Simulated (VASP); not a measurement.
# Hf (Hafnium) under strain, part 3 of 3

How does the pressure of Hf (Hafnium) answer to a change of volume? The bands are shown for each cell. All runs use PBE. Left out of this account: 1 further run (self-consistent run: a reference on another mesh). The start is a cell from a database of measured crystal structures.

VASP 6.6.1; PBE; plane waves and PAW (Hf_pv).

Still holding for the runs below: Spin-orbit coupling is off here; with elements this heavy it splits and shifts levels by tenths of an eV or more.

So far, pressure (GPa): step 2 (bands, cell as listed) 0.207; step 3 (cell volume +4.0 %) -3.81; step 4 (cell volume +8.0 %) -7.16; step 5 (bands, sheared, principal strains -4.2, +0.6, +3.8 %) 0.386.

**6. Bands, volume times 0.96**

The cell is compressed evenly, with fractional positions held.

Contents of INCAR:

```
SYSTEM = Hf
PREC = Accurate
ENCUT = 400
EDIFF = 1E-06
NELM = 100
ISMEAR = -1
SIGMA = 0.05
LREAL = .FALSE.
ALGO = Normal
GGA = PE
NBANDS = 22
LASPH = .TRUE.
LORBIT = 11
LWAVE = .FALSE.
LCHARG = .FALSE.
KPAR = 2
```

Contents of POSCAR:

```
Hf
1.0
    3.1534960552      0.0000000000      0.0000000000
   -1.5767480276      2.7310076946      0.0000000000
    0.0000000000      0.0000000000      4.9894429718
Hf
2
Direct
    0.3333333333      0.6666666667      0.2500000000
    0.6666666667      0.3333333333      0.7500000000
```

Contents of KPOINTS:

```
Automatic mesh
0
Gamma
14 14 8
0 0 0
```

Contents of KPOINTS_OPT:

```
Line mode
16
Line-mode
Reciprocal
  0.00000000   0.00000000   0.00000000 GAMMA
  0.50000000   0.00000000   0.00000000 M

  0.50000000   0.00000000   0.00000000 M
  0.33333333   0.33333333   0.00000000 K

  0.33333333   0.33333333   0.00000000 K
  0.00000000   0.00000000   0.00000000 GAMMA

  0.00000000   0.00000000   0.00000000 GAMMA
  0.00000000   0.00000000   0.50000000 A

  0.00000000   0.00000000   0.50000000 A
  0.50000000   0.00000000   0.50000000 L

  0.50000000   0.00000000   0.50000000 L
  0.33333333   0.33333333   0.50000000 H

  0.33333333   0.33333333   0.50000000 H
  0.00000000   0.00000000   0.50000000 A

  0.50000000   0.00000000   0.50000000 L
  0.50000000   0.00000000   0.00000000 M

  0.33333333   0.33333333   0.00000000 K
  0.33333333   0.33333333   0.50000000 H
```

PAW data sets: Hf_pv (PBE family, release 64).

Command:

```bash
$ mpirun -np 2 vasp_std
```

The program printed:

```text
[... set-up lines as in an earlier step ...]
 entering main loop
       N       E                     dE             d eps       ncg     rms          rms(c)
DAV:   1     0.546127978535E+02    0.54613E+02   -0.92659E+03  5304   0.712E+02
DAV:   2    -0.183901212513E+02   -0.73003E+02   -0.69962E+02  6408   0.201E+02
DAV:   3    -0.204821700149E+02   -0.20920E+01   -0.20807E+01  6612   0.238E+01
DAV:   4    -0.204946914484E+02   -0.12521E-01   -0.12520E-01  6340   0.222E+00
DAV:   5    -0.204947961842E+02   -0.10474E-03   -0.10473E-03  6662   0.180E-01    0.668E+01
DAV:   6    -0.200071422171E+02    0.48765E+00   -0.33456E-01  6366   0.336E+00    0.398E+01
DAV:   7    -0.198346415287E+02    0.17250E+00   -0.63365E-01  6460   0.432E+00    0.191E+00
DAV:   8    -0.198258861962E+02    0.87553E-02   -0.50039E-02  6132   0.116E+00    0.142E-01
DAV:   9    -0.198260859246E+02   -0.19973E-03   -0.19833E-03  6504   0.235E-01    0.131E-01
DAV:  10    -0.198260676407E+02    0.18284E-04   -0.78953E-05  6192   0.501E-02    0.101E-01
DAV:  11    -0.198260697788E+02   -0.21381E-05   -0.57770E-06  6414   0.142E-02    0.201E-02
DAV:  12    -0.198260701122E+02   -0.33339E-06   -0.32881E-07  4320   0.346E-03
   1 F= -.19826070E+02 E0= -.19820955E+02  d E =-.102310E-01
 Start KPOINTS_OPT (optional k-point list driver)
k-point batch [1-120\144]
       N       E                     dE             ncg
DAV:   1    -0.243272754867E+05   -0.80997E+05     5336
DAV:   2    -0.332382768716E+05   -0.89110E+04     6352
DAV:   3    -0.335007330297E+05   -0.26246E+03     6610
DAV:   4    -0.335026065651E+05   -0.18735E+01     6458
DAV:   5    -0.335026226537E+05   -0.16089E-01     6530
DAV:   6    -0.335026228440E+05   -0.19027E-03     6366
DAV:   7    -0.335026228463E+05   -0.22841E-05     5280
DAV:   8    -0.335026228465E+05   -0.23707E-06     4444
k-point batch [121-144\144]
       N       E                     dE             ncg
DAV:   1     0.420813733263E+05   -0.22676E+05     1072
DAV:   2     0.402918812731E+05   -0.17895E+04     1270
DAV:   3     0.402398169677E+05   -0.52064E+02     1324
DAV:   4     0.402394627354E+05   -0.35423E+00     1262
DAV:   5     0.402394594032E+05   -0.33321E-02     1336
DAV:   6     0.402394593597E+05   -0.43508E-04     1312
DAV:   7     0.402394593591E+05   -0.63574E-06     1110
```

Run time: 54 s. Hardware: 2 MPI ranks of AMD EPYC 7R43, shared host; peak memory 0.39 GiB; 1.8 min of CPU time.

From OUTCAR (step 6):

```text
   ENCUT  =  400.0 eV  29.40 Ry    5.42 a.u.   5.14  5.14  8.14*2*pi/ulx,y,z

   NELECT =      20.0000    total number of electrons

 E-fermi :   5.2054

 k-point     1 :       0.0000    0.0000    0.0000
  band No.  band energies     occupation
    ...
      4     -24.8545      2.00000
      5     -24.8514      2.00000
      6     -24.8514      2.00000
      7      -2.3148      2.00000
      8       1.3675      2.00000
      9       5.9941      0.00000
     10       6.3933      0.00000
     11       6.3933      0.00000
     12       6.6870      0.00000
     13       7.2610      0.00000
    ...

  Total        1.3518664      1.3518664      1.3498870      0.0000000      0.0000000      0.0000000
  in kB       50.4054013     50.4054013     50.3315977      0.0000000      0.0000000      0.0000000
  external PRESSURE =      50.3808001 kB  Pullay stress =       0.0000000 kB

 POSITION                                       TOTAL-FORCE (eV/Angst)
 -----------------------------------------------------------------------------------
     -0.00000      1.82067      1.24736        -0.000000      0.000000      0.000000
      1.57675      0.91034      3.74208         0.000000     -0.000000      0.000000
 -----------------------------------------------------------------------------------
    total drift:                               -0.000000      0.000000     -0.000000

  FREE ENERGIE OF THE ION-ELECTRON SYSTEM (eV)
  ---------------------------------------------------
  free  energy   TOTEN  =       -19.8260701122 eV

  energy  without entropy=      -19.8158391280  energy(sigma->0) =      -19.82095462

[... 5 parts as in an earlier step ...]

[... 11 further parts left out ...]
```

This step gave:

```
irreducible k-points    : 120
symmetry operations     : 24
free energy (TOTEN)     : -19.83 eV
energy at zero smearing : -19.82 eV
Fermi energy            : 5.205 eV
pressure                : 5.038 GPa
```

The electronic bands at the labelled points (eV, zero at the Fermi level; # counts the bands kept):

```tsv
point	#1	#2	#3	#4	#5	#6	#7	#8
Γ	-7.52	-3.84	0.79	1.19	1.19	1.48	2.06	2.06
M	-3.42	-2.90	-2.36	-0.73	0.78	0.92	1.76	6.16
K	-2.29	-1.82	-1.82	-1.46	0.38	0.38	2.14	5.43
Γ	-7.52	-3.84	0.79	1.19	1.19	1.48	2.06	2.06
A	-5.47	-5.47	0.13	0.13	1.07	1.07	1.07	1.07
L	-3.54	-3.54	-1.06	-1.06	1.32	1.32	2.74	2.74
H	-1.84	-1.84	-1.52	-1.52	-0.16	-0.16	2.59	2.59
A	-5.47	-5.47	0.13	0.13	1.07	1.07	1.07	1.07
jump to L	-3.54	-3.54	-1.06	-1.06	1.32	1.32	2.74	2.74
M	-3.42	-2.90	-2.36	-0.73	0.78	0.92	1.76	6.16
jump to K	-2.29	-1.82	-1.82	-1.46	0.38	0.38	2.14	5.43
H	-1.84	-1.84	-1.52	-1.52	-0.16	-0.16	2.59	2.59
```

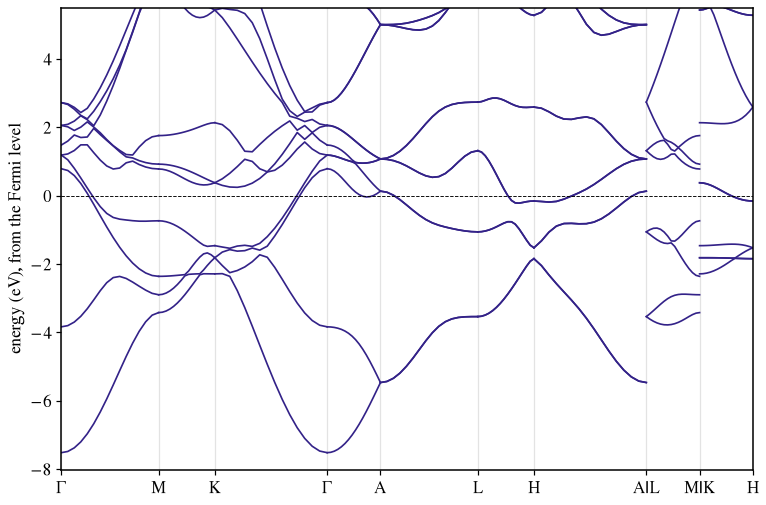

Electronic bands along the path.

 The pressure is 5.04 GPa.

For the pressure, step 2 gave 0.207 GPa; this run, with cell volume -4.0 %, gives 5.04 GPa.

**7. Bands, volume times 0.92**

The cell is scaled evenly once more. A prediction first. A parabola through the 4 pressures of evenly scaled cells so far, P = 0.22 -110.3 t +190 t² GPa with t = ln(V/V₁) and V₁ the volume at scale 1, gives 10.73 GPa at t = -0.0834.

INCAR is that of step 6.

Contents of POSCAR:

```
Hf
1.0
    3.1090747008      0.0000000000      0.0000000000
   -1.5545373504      2.6925376732      0.0000000000
    0.0000000000      0.0000000000      4.9191597652
Hf
2
Direct
    0.3333333333      0.6666666667      0.2500000000
    0.6666666667      0.3333333333      0.7500000000
```

KPOINTS is that of step 6.

KPOINTS_OPT is that of step 6.

Command:

```bash
$ mpirun -np 2 vasp_std
```

The program printed:

```text
[... set-up lines as in an earlier step ...]
 entering main loop
       N       E                     dE             d eps       ncg     rms          rms(c)
DAV:   1     0.557979517954E+02    0.55798E+02   -0.92479E+03  5304   0.716E+02
DAV:   2    -0.182163444897E+02   -0.74014E+02   -0.70987E+02  6466   0.203E+02
DAV:   3    -0.203508355206E+02   -0.21345E+01   -0.21217E+01  6516   0.243E+01
DAV:   4    -0.203626523800E+02   -0.11817E-01   -0.11815E-01  6538   0.216E+00
DAV:   5    -0.203627374893E+02   -0.85109E-04   -0.85107E-04  6520   0.164E-01    0.689E+01
DAV:   6    -0.199085552994E+02    0.45418E+00   -0.30313E-01  6432   0.324E+00    0.411E+01
DAV:   7    -0.197453473467E+02    0.16321E+00   -0.58833E-01  6546   0.421E+00    0.192E+00
DAV:   8    -0.197373023853E+02    0.80450E-02   -0.44959E-02  6070   0.111E+00    0.166E-01
DAV:   9    -0.197374734739E+02   -0.17109E-03   -0.16881E-03  6602   0.219E-01    0.124E-01
DAV:  10    -0.197374581188E+02    0.15355E-04   -0.65608E-05  6124   0.463E-02    0.102E-01
DAV:  11    -0.197374600526E+02   -0.19338E-05   -0.52371E-06  6462   0.135E-02    0.181E-02
DAV:  12    -0.197374603646E+02   -0.31196E-06   -0.28605E-07  4098   0.324E-03
   1 F= -.19737460E+02 E0= -.19732180E+02  d E =-.105599E-01
 Start KPOINTS_OPT (optional k-point list driver)
k-point batch [1-120\144]
       N       E                     dE             ncg
DAV:   1    -0.233813532595E+05   -0.82536E+05     5328
DAV:   2    -0.324140856138E+05   -0.90327E+04     6442
DAV:   3    -0.326761088695E+05   -0.26202E+03     6594
DAV:   4    -0.326778226469E+05   -0.17138E+01     6454
DAV:   5    -0.326778365768E+05   -0.13930E-01     6378
DAV:   6    -0.326778367294E+05   -0.15260E-03     6386
DAV:   7    -0.326778367311E+05   -0.16765E-05     5244
DAV:   8    -0.326778367313E+05   -0.15666E-06     4466
k-point batch [121-144\144]
       N       E                     dE             ncg
DAV:   1     0.428792119625E+05   -0.22956E+05     1088
DAV:   2     0.410477808859E+05   -0.18314E+04     1258
DAV:   3     0.409968251011E+05   -0.50956E+02     1330
DAV:   4     0.409965090605E+05   -0.31604E+00     1304
DAV:   5     0.409965064350E+05   -0.26255E-02     1302
DAV:   6     0.409965064035E+05   -0.31486E-04     1306
DAV:   7     0.409965064031E+05   -0.40189E-06     1026
```

Wall time 33 s (2 MPI ranks); peak memory 0.37 GiB; 65 s of CPU time.

From OUTCAR (step 7):

```text
   ENCUT  =  400.0 eV  29.40 Ry    5.42 a.u.   5.07  5.07  8.02*2*pi/ulx,y,z

   NELECT =      20.0000    total number of electrons

 E-fermi :   5.5203

 k-point     1 :       0.0000    0.0000    0.0000
  band No.  band energies     occupation
    ...
      4     -24.3886      2.00000
      5     -24.3886      2.00000
      6     -24.3872      2.00000
      7      -2.1468      2.00000
      8       1.5357      2.00000
      9       6.4791      0.00000
     10       6.7053      0.00000
     11       6.7053      0.00000
     12       7.0188      0.00000
     13       7.6243      0.00000
    ...

  Total        2.7562472      2.7562472      2.8355496      0.0000000      0.0000000      0.0000000
  in kB      107.2370559    107.2370559    110.3224634      0.0000000      0.0000000      0.0000000
  external PRESSURE =     108.2655251 kB  Pullay stress =       0.0000000 kB

 POSITION                                       TOTAL-FORCE (eV/Angst)
 -----------------------------------------------------------------------------------
     -0.00000      1.79503      1.22979         0.000000      0.000000      0.000000
      1.55454      0.89751      3.68937        -0.000000      0.000000      0.000000
 -----------------------------------------------------------------------------------
    total drift:                               -0.000000      0.000000     -0.000000

  FREE ENERGIE OF THE ION-ELECTRON SYSTEM (eV)
  ---------------------------------------------------
  free  energy   TOTEN  =       -19.7374603646 eV

  energy  without entropy=      -19.7269004386  energy(sigma->0) =      -19.73218040

[... 4 parts as in an earlier step ...]

[... 12 further parts left out ...]
```

Numbers from this step:

```
free energy (TOTEN)     : -19.74 eV
energy at zero smearing : -19.73 eV
Fermi energy            : 5.520 eV
pressure                : 10.83 GPa
```

Electronic bands along the path, in eV, zero at the Fermi level; # counts the bands kept:

```tsv
point	#1	#2	#3	#4	#5	#6	#7	#8
Γ	-7.67	-3.98	0.96	1.19	1.19	1.50	2.10	2.10
M	-3.50	-3.08	-2.51	-0.65	0.76	0.98	1.84	6.45
K	-2.47	-1.84	-1.84	-1.49	0.38	0.38	2.22	5.67
Γ	-7.67	-3.98	0.96	1.19	1.19	1.50	2.10	2.10
A	-5.53	-5.53	0.11	0.11	1.07	1.07	1.07	1.07
L	-3.69	-3.69	-1.15	-1.15	1.47	1.47	2.83	2.83
H	-1.94	-1.94	-1.60	-1.60	-0.11	-0.11	2.66	2.66
A	-5.53	-5.53	0.11	0.11	1.07	1.07	1.07	1.07
jump to L	-3.69	-3.69	-1.15	-1.15	1.47	1.47	2.83	2.83
M	-3.50	-3.08	-2.51	-0.65	0.76	0.98	1.84	6.45
jump to K	-2.47	-1.84	-1.84	-1.49	0.38	0.38	2.22	5.67
H	-1.94	-1.94	-1.60	-1.60	-0.11	-0.11	2.66	2.66
```

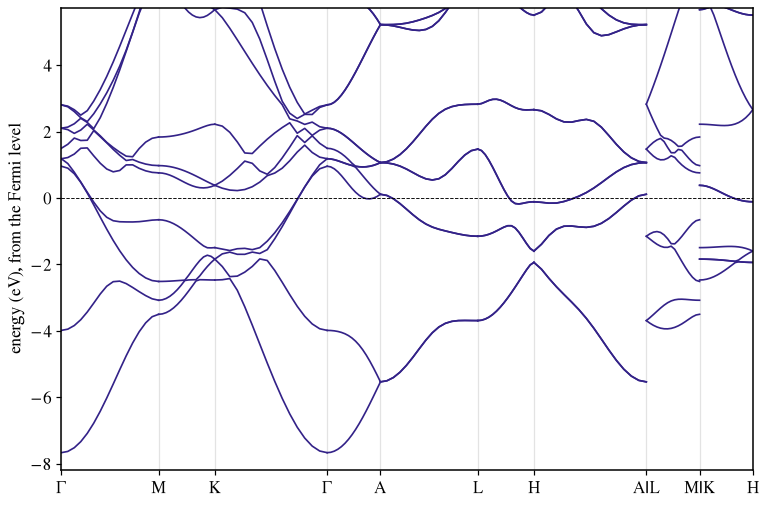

Electronic bands along the path.

 The pressure is 10.83 GPa. The parabola predicted 10.73 GPa, -0.09 GPa off.

**8. Bands, atoms displaced by up to 0.03 Å**

The atoms are moved off their sites at random, as a crude picture of disorder.

INCAR is that of step 7.

Contents of POSCAR:

```
Hf
1.0
    3.1967000000      0.0000000000      0.0000000000
   -1.5983500000      2.7684234083      0.0000000000
    0.0000000000      0.0000000000      5.0578000000
Hf
2
Direct
    0.3233200000      0.6615030000      0.2511400000
    0.6656410000      0.3285800000      0.7498580000
```

KPOINTS is that of step 7.

KPOINTS_OPT is that of step 7.

Command:

```bash
$ mpirun -np 2 vasp_std
```

The program printed:

```text
[... set-up lines as in an earlier step ...]
 entering main loop
       N       E                     dE             d eps       ncg     rms          rms(c)
DAV:   1     0.544700602338E+02    0.54470E+02   -0.92450E+03 35104   0.708E+02
DAV:   2    -0.184478876974E+02   -0.72918E+02   -0.70027E+02 41730   0.200E+02
DAV:   3    -0.205563116325E+02   -0.21084E+01   -0.20966E+01 43516   0.238E+01
DAV:   4    -0.205695854356E+02   -0.13274E-01   -0.13272E-01 41412   0.229E+00
DAV:   5    -0.205697025061E+02   -0.11707E-03   -0.11707E-03 44314   0.190E-01    0.649E+01
DAV:   6    -0.200459746033E+02    0.52373E+00   -0.36974E-01 41434   0.348E+00    0.385E+01
DAV:   7    -0.198638270423E+02    0.18215E+00   -0.66838E-01 42826   0.441E+00    0.187E+00
DAV:   8    -0.198543485127E+02    0.94785E-02   -0.52960E-02 40342   0.118E+00    0.141E-01
DAV:   9    -0.198545666132E+02   -0.21810E-03   -0.21538E-03 43286   0.248E-01    0.128E-01
DAV:  10    -0.198545466676E+02    0.19946E-04   -0.84635E-05 40692   0.516E-02    0.937E-02
DAV:  11    -0.198545491310E+02   -0.24634E-05   -0.56286E-06 43300   0.139E-02    0.175E-02
DAV:  12    -0.198545494284E+02   -0.29744E-06   -0.34445E-07 28746   0.347E-03
   1 F= -.19854549E+02 E0= -.19849075E+02  d E =-.109496E-01
 Start KPOINTS_OPT (optional k-point list driver)
k-point batch [1-144\144]
       N       E                     dE             ncg
DAV:   1    -0.102604045062E+05   -0.10387E+06     6384
DAV:   2    -0.210953252535E+05   -0.10835E+05     7722
DAV:   3    -0.214273108834E+05   -0.33199E+03     7950
DAV:   4    -0.214297785483E+05   -0.24677E+01     7702
DAV:   5    -0.214298030681E+05   -0.24520E-01     7916
DAV:   6    -0.214298034083E+05   -0.34023E-03     7680
DAV:   7    -0.214298034125E+05   -0.41893E-05     6560
DAV:   8    -0.214298034129E+05   -0.40377E-06     5134
```

The job ended after 3.8 min (2 MPI ranks; peak memory 1.4 GiB; 7.5 min of CPU time).

Parts of OUTCAR (step 8):

```text
   NELECT =      20.0000    total number of electrons

 E-fermi :   4.9174

 k-point     1 :       0.0000    0.0000    0.0000
  band No.  band energies     occupation
    ...
      4     -25.2930      2.00000
      5     -25.2905      2.00000
      6     -25.2835      2.00000
      7      -2.4637      2.00000
      8       1.2089      2.00000
      9       5.5559      0.00001
     10       6.0801      0.00000
     11       6.1163      0.00000
     12       6.3660      0.00000
     13       6.8923      0.00000
    ...

  Total        0.0813398      0.0731461      0.0199813      0.0749044     -0.0001483     -0.0021740
  in kB        2.9115055      2.6182175      0.7152181      2.6811561     -0.0053074     -0.0778162
  external PRESSURE =       2.0816471 kB  Pullay stress =       0.0000000 kB

 POSITION                                       TOTAL-FORCE (eV/Angst)
 -----------------------------------------------------------------------------------
     -0.02376      1.83132      1.27022         0.062345      0.003023     -0.019320
      1.60267      0.90965      3.79263        -0.062345     -0.003023      0.019320
 -----------------------------------------------------------------------------------
    total drift:                                0.000000      0.000001     -0.000005

  FREE ENERGIE OF THE ION-ELECTRON SYSTEM (eV)
  ---------------------------------------------------
  free  energy   TOTEN  =       -19.8545494284 eV

  energy  without entropy=      -19.8435997886  energy(sigma->0) =      -19.84907461

[... 6 parts as in an earlier step ...]

[... 11 further parts left out ...]
```

This step gave:

```
irreducible k-points    : 788
symmetry operations     : 2
free energy (TOTEN)     : -19.85 eV
energy at zero smearing : -19.85 eV
Fermi energy            : 4.917 eV
pressure                : 0.2082 GPa
```

Electronic bands along the path, in eV, zero at the Fermi level; # counts the bands kept:

```tsv
point	#1	#2	#3	#4	#5	#6	#7	#8
Γ	-7.38	-3.71	0.64	1.16	1.20	1.45	1.97	2.03
M	-3.32	-2.75	-2.18	-0.82	0.78	0.81	1.65	5.87
K	-2.13	-1.80	-1.79	-1.44	0.33	0.40	2.05	5.14
Γ	-7.38	-3.71	0.64	1.16	1.20	1.45	1.97	2.03
A	-5.41	-5.40	0.12	0.17	1.06	1.06	1.08	1.09
L	-3.42	-3.42	-0.98	-0.96	1.17	1.17	2.63	2.67
H	-1.77	-1.77	-1.47	-1.45	-0.20	-0.20	2.50	2.54
A	-5.41	-5.40	0.12	0.17	1.06	1.06	1.08	1.09
jump to L	-3.42	-3.42	-0.98	-0.96	1.17	1.17	2.63	2.67
M	-3.32	-2.75	-2.18	-0.82	0.78	0.81	1.65	5.87
jump to K	-2.13	-1.80	-1.79	-1.44	0.33	0.40	2.05	5.14
H	-1.77	-1.77	-1.47	-1.45	-0.20	-0.20	2.50	2.54
```

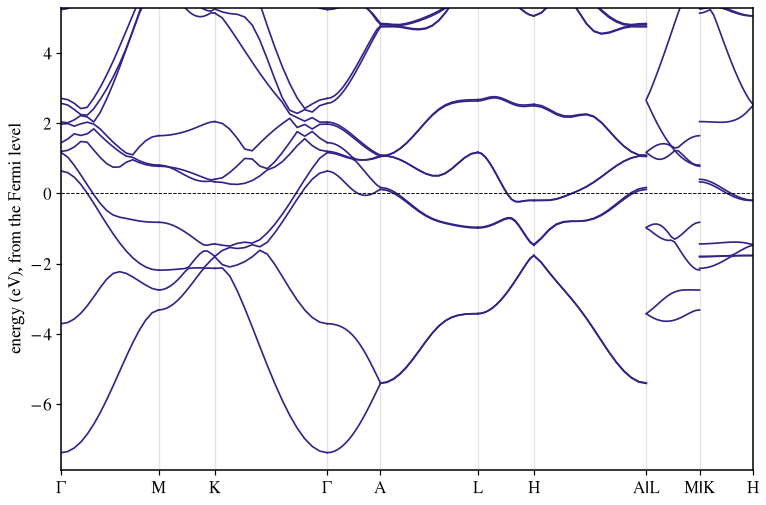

Electronic bands along the path.

Force by atom:

```tsv
atom	x (eV/Å)	y (eV/Å)	z (eV/Å)	size
Hf1	0.0623	0.0030	-0.0193	0.0653
Hf2	-0.0623	-0.0030	0.0193	0.0653
```

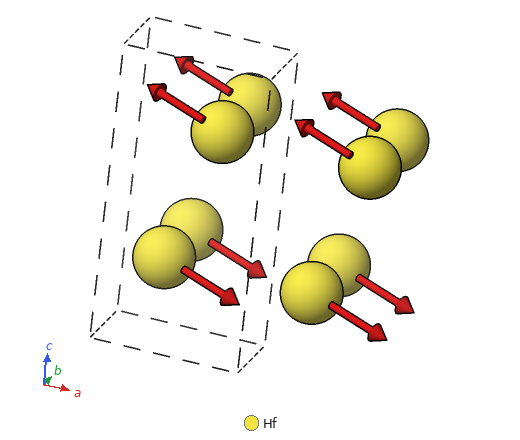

Force as arrows, the longest 0.0653 eV/Å. 2×2×1 cells are drawn.

 The pressure is 0.21 GPa, and the symmetry operations fall from 24 to 2.

**9. Side by side**

| cell | mesh | pressure (GPa) | gap (eV) |
| --- | --- | --- | --- |
| cell as listed | 14×14×8 | 0.21 | none |
| volume times 1.04 | 14×14×8 | -3.81 | none |
| volume times 1.08 | 14×14×8 | -7.16 | none |
| sheared, principal strains -4.2, +0.6, +3.8 % | 14×14×8 | 0.39 | none |
| volume times 0.96 | 14×14×8 | 5.04 | none |
| volume times 0.92 | 14×14×8 | 10.83 | none |
| atoms displaced by up to 0.03 Å | 14×14×8 | 0.21 | none |

**10. Results**

```json
{
  "pressure, cell as listed": "0.207 GPa",
  "pressure, volume times 1.04": "-3.81 GPa",
  "pressure, volume times 1.08": "-7.16 GPa",
  "pressure, sheared, principal strains -4.2, +0.6, +3.8 %": "0.386 GPa",
  "pressure, volume times 0.96": "5.04 GPa",
  "pressure, volume times 0.92": "10.8 GPa",
  "pressure, atoms displaced by up to 0.03 Å": "0.208 GPa",
  "bulk modulus at the listed volume, shape and positions held": "111 GPa"
}
```

**Reading.** The slope of pressure against ln V at the listed volume gives a bulk modulus of 111 GPa at fixed shape and positions. Spin-orbit coupling is left out, and with elements this heavy it would split and shift bands near the Fermi level.

[Lines on the potential files, build, host, timing and source positions are cut from VASP's logs without a mark.]

[Logs are printed without paths, hosts, clocks, repeated set-up lines and the standing remarks that a program may print on its own settings, such as how far it seeks lower states.]

[Hosts, paths, dates, database ids (printed as entryN), source tags and the programs' standing remarks are cut or masked in the printed files.]

[A measured line is paired with the nearest computed mode of its activity, which favours agreement.]

[In band tables of VASP the shares of atoms and orbitals are scaled to a sum of 1 inside the atoms' spheres.]
